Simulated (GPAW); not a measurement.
# X-ray absorption near the Si K edge of CaSi₂ in polarised light

CaSi₂ in the trigonal space group P3̄m1, with a = 3.850 Å and c = 5.200 Å. The nearest neighbours of the Si atom in question are three Si at 2.45 Å and three Ca at 3.04 Å. GPAW gave the spectrum, with LDA and dipole transitions into the empty bands. One of the 9 atoms of the repeated cell carries a core hole, and the excited electron sits in the lowest empty state. The lines are broadened by a Gaussian of 0.9 eV full width that widens to 3.5 eV at 25 eV.

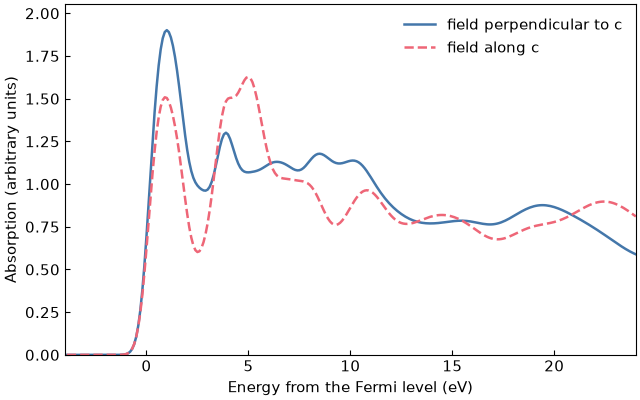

The highest maximum belongs to the field perpendicular to c, at 1.0 eV; the curve for the field along c peaks at 5.0 eV with 86 % of that height. At a K edge the field picks out the empty p states that point along it, so the difference shows how these are oriented. The curves are means over the equivalent atoms of the cell. The cell is small for a core hole: its images are 6.5 Å away.

Unless a measurement is named, the values are calculated.

Wall times of the underlying runs (GPAW, LDA, CaSi2, cutoff 430 eV), all on 4 MPI ranks of Intel Xeon 6975P-C (Granite Rapids), shared host:

| run | atoms | k-mesh | spectrum's k-mesh | empty bands | core hole | wall time |
| --- | --- | --- | --- | --- | --- | --- |
| SCF | 3 | 7×7×5 | – | – | – | 5 s |
| core-level spectrum | 9 | 4×4×4 | 5×5×5 | 122 | XCH | 90 s |
